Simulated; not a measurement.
# Phonon dispersion of SrMoO₃

SrMoO₃, cubic, space group Pm3̄m (No. 221), a = 3.951 Å. The plot shows phonons computed with PBEsol by linear response on a 4 × 4 × 4 mesh of wavevectors (a plane-wave cutoff of 420 eV and 12 × 12 × 12 k-points), at the computed lattice constants.

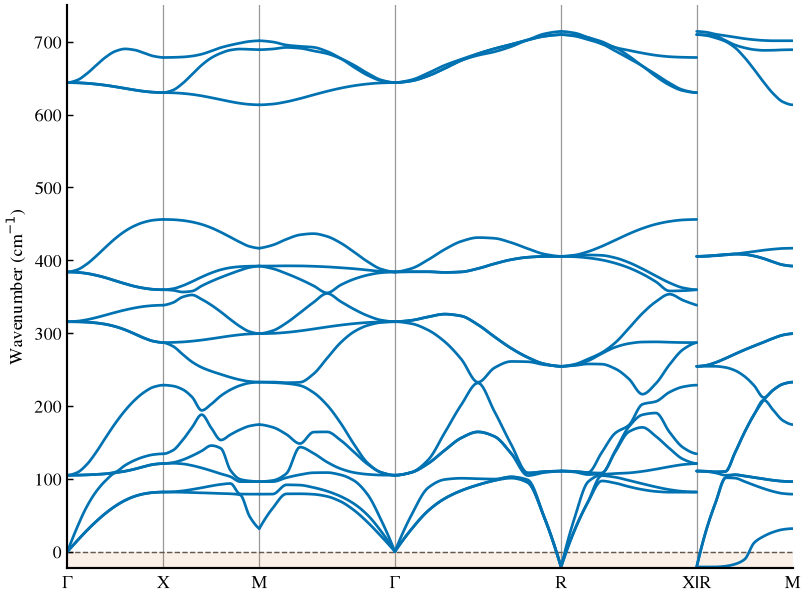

Imaginary frequencies are drawn below zero, as usual. Three branches dip below zero; the softest mode has 21.2i cm⁻¹, at R. In the harmonic approximation the energy therefore falls when the atoms are displaced along that mode, so this structure of SrMoO₃ isn't a minimum of the energy with PBEsol. In it O has 100 % of the kinetic energy. So small an imaginary frequency can change sign with the volume or the settings.

The run (DFPT phonons, PBEsol, SrMoO3, 5 atoms, k-mesh 12×12×12, cutoff 420 eV, q-mesh 4×4×4) took 30 min on 4 threads of Arm Neoverse V2, shared host.
